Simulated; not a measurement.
**Ionisation energy and size from Ni⁴⁺ to Kr⁴⁺**

Aim: how ionisation energy and size change along these elements, and how far this level of theory lands from NIST. Each species and its ion are run in their NIST ground configurations.

Method: scalar-relativistic Kohn-Sham, PBE, spin-polarised, spherical densities, finite nucleus; open shells are filled with parallel spins first. Code: a radial shooting solver on a logarithmic mesh, Libxc functionals.

### 1 What is computed

```
species : Ni⁴⁺, Cu⁴⁺, Zn⁴⁺, Ga⁴⁺, Ge⁴⁺, As⁴⁺, Se⁴⁺, Br⁴⁺, Kr⁴⁺
runs    : 18, each species and its next ion
```

### 2 Ni⁴⁺, [Ar] 3d6

The run's settings:

```text
Z 28
configuration [Ar] 3d6
relativity scalar-relativistic
functional pbe,pbe
spin polarised
nucleus finite rms 3.7757 fm
c 137.035999084
```

### 3 Ni⁵⁺, [Ar] 3d5

Input: that of step 2 with these lines changed.

```diff
@@ -1,3 +1,3 @@
 Z 28
-configuration [Ar] 3d6
+configuration [Ar] 3d5
 relativity scalar-relativistic
```

### 4 Cu⁴⁺, [Ar] 3d7

The run's settings:

```text
Z 29
configuration [Ar] 3d7
relativity scalar-relativistic
functional pbe,pbe
spin polarised
nucleus finite rms 3.8823 fm
c 137.035999084
```

### 5 Cu⁵⁺, [Ar] 3d6

Input: that of step 4 with these lines changed.

```diff
@@ -1,3 +1,3 @@
 Z 29
-configuration [Ar] 3d7
+configuration [Ar] 3d6
 relativity scalar-relativistic
```

### 6 Zn⁴⁺, [Ar] 3d8

The run's settings:

```text
Z 30
configuration [Ar] 3d8
relativity scalar-relativistic
functional pbe,pbe
spin polarised
nucleus finite rms 3.9283 fm
c 137.035999084
```

### 7 Zn⁵⁺, [Ar] 3d7

Input: that of step 6 with these lines changed.

```diff
@@ -1,3 +1,3 @@
 Z 30
-configuration [Ar] 3d8
+configuration [Ar] 3d7
 relativity scalar-relativistic
```

### 8 Ga⁴⁺, [Ar] 3d9

The run's settings:

```text
Z 31
configuration [Ar] 3d9
relativity scalar-relativistic
functional pbe,pbe
spin polarised
nucleus finite rms 3.9973 fm
c 137.035999084
```

### 9 Ga⁵⁺, [Ar] 3d8

Input: that of step 8 with these lines changed.

```diff
@@ -1,3 +1,3 @@
 Z 31
-configuration [Ar] 3d9
+configuration [Ar] 3d8
 relativity scalar-relativistic
```

### 10 Ge⁴⁺, [Ar] 3d10

The run's settings:

```text
Z 32
configuration [Ar] 3d10
relativity scalar-relativistic
functional pbe,pbe
spin polarised
nucleus finite rms 4.0742 fm
c 137.035999084
```

### 11 Ge⁵⁺, [Ar] 3d9

Input: that of step 10 with these lines changed.

```diff
@@ -1,3 +1,3 @@
 Z 32
-configuration [Ar] 3d10
+configuration [Ar] 3d9
 relativity scalar-relativistic
```

### 12 As⁴⁺, [Ar] 3d10 4s1

The run's settings:

```text
Z 33
configuration [Ar] 3d10 4s1
relativity scalar-relativistic
functional pbe,pbe
spin polarised
nucleus finite rms 4.0968 fm
c 137.035999084
```

### 13 As⁵⁺, [Ar] 3d10

Input: that of step 12 with these lines changed.

```diff
@@ -1,3 +1,3 @@
 Z 33
-configuration [Ar] 3d10 4s1
+configuration [Ar] 3d10
 relativity scalar-relativistic
```

### 14 Se⁴⁺, [Ar] 3d10 4s2

The run's settings:

```text
Z 34
configuration [Ar] 3d10 4s2
relativity scalar-relativistic
functional pbe,pbe
spin polarised
nucleus finite rms 4.14 fm
c 137.035999084
```

### 15 Se⁵⁺, [Ar] 3d10 4s1

Input: that of step 14 with these lines changed.

```diff
@@ -1,3 +1,3 @@
 Z 34
-configuration [Ar] 3d10 4s2
+configuration [Ar] 3d10 4s1
 relativity scalar-relativistic
```

### 16 Br⁴⁺, [Ar] 3d10 4s2 4p1

The run's settings:

```text
Z 35
configuration [Ar] 3d10 4s2 4p1
relativity scalar-relativistic
functional pbe,pbe
spin polarised
nucleus finite rms 4.1629 fm
c 137.035999084
```

### 17 Br⁵⁺, [Ar] 3d10 4s2

The run's settings:

```text
Z 35
configuration [Ar] 3d10 4s2
relativity scalar-relativistic
functional pbe,pbe
spin polarised
nucleus finite rms 4.1629 fm
c 137.035999084
```

### 18 Kr⁴⁺, [Ar] 3d10 4s2 4p2

The run's settings:

```text
Z 36
configuration [Ar] 3d10 4s2 4p2
relativity scalar-relativistic
functional pbe,pbe
spin polarised
nucleus finite rms 4.1884 fm
c 137.035999084
```

### 19 Kr⁵⁺, [Ar] 3d10 4s2 4p1

The run's settings:

```text
Z 36
configuration [Ar] 3d10 4s2 4p1
relativity scalar-relativistic
functional pbe,pbe
spin polarised
nucleus finite rms 4.1884 fm
c 137.035999084
```

Before running it: what results should come out? Wanted: for each run, species; configuration; Δ-SCF; NIST; −ε(HOMO); its level; widest level; its <r>.

As calculated:

```tsv
species	configuration	Δ-SCF (eV)	NIST (eV)	−ε(HOMO) (eV)	its level	widest level	its <r> (bohr)
Ni⁴⁺	[Ar] 3d6	76.482	76.1 (semi-emp.)	65.431	3d	3d	0.853
Cu⁴⁺	[Ar] 3d7	80.220	80 (semi-emp.)	68.757	3d	3d	0.814
Zn⁴⁺	[Ar] 3d8	83.807	83 (semi-emp.)	71.954	3d	3d	0.778
Ga⁴⁺	[Ar] 3d9	87.270	86.0 (semi-emp.)	75.041	3d	3d	0.746
Ge⁴⁺	[Ar] 3d10	90.626	90.50 (exp.)	78.036	3d	3d	0.717
As⁴⁺	[Ar] 3d10 4s1	63.916	62.8 (exp.)	57.766	4s	4s	1.67
Se⁴⁺	[Ar] 3d10 4s2	68.126	68.3 (semi-emp.)	61.723	4s	4s	1.59
Br⁴⁺	[Ar] 3d10 4s2 4p1	59.112	59.60 (exp.)	52.974	4p	4p	1.69
Kr⁴⁺	[Ar] 3d10 4s2 4p2	64.236	64.7 (semi-emp.)	57.609	4p	4p	1.59
```

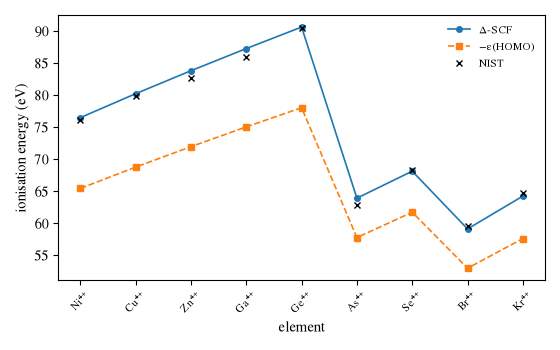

Computed and tabulated ionisation energies along the set.

**Reading.** Reference values: NIST Atomic Spectra Database (exp. measured, semi-emp. semi-empirical, theory a theoretical value adopted there). By these runs, which need not match the measured order, Ge⁴⁺ holds its electron most tightly (90.626 eV) and Br⁴⁺ least (59.112 eV); the widest outer orbital is the 4p of Br⁴⁺. Against the measured or semi-empirical entries the Δ-SCF values err by +0.5 % on average (signed), at worst +1.8 % (As⁴⁺). Open shells are spherical and high-spin; term and fine-structure splittings are not resolved.

**Sources of the measured values.**

NIST Atomic Spectra Database reports: ionisation energy of Ge⁴⁺ 90.5 ± 0.019 eV; ionisation energy of As⁴⁺ 62.77 ± 0.06 eV; ionisation energy of Br⁴⁺ 59.595 ± 0.025 eV.

Cost: 18 timed runs behind this took 0.12 to 0.15 s of wall time each (median 0.14 s), on one thread (processor not recorded).
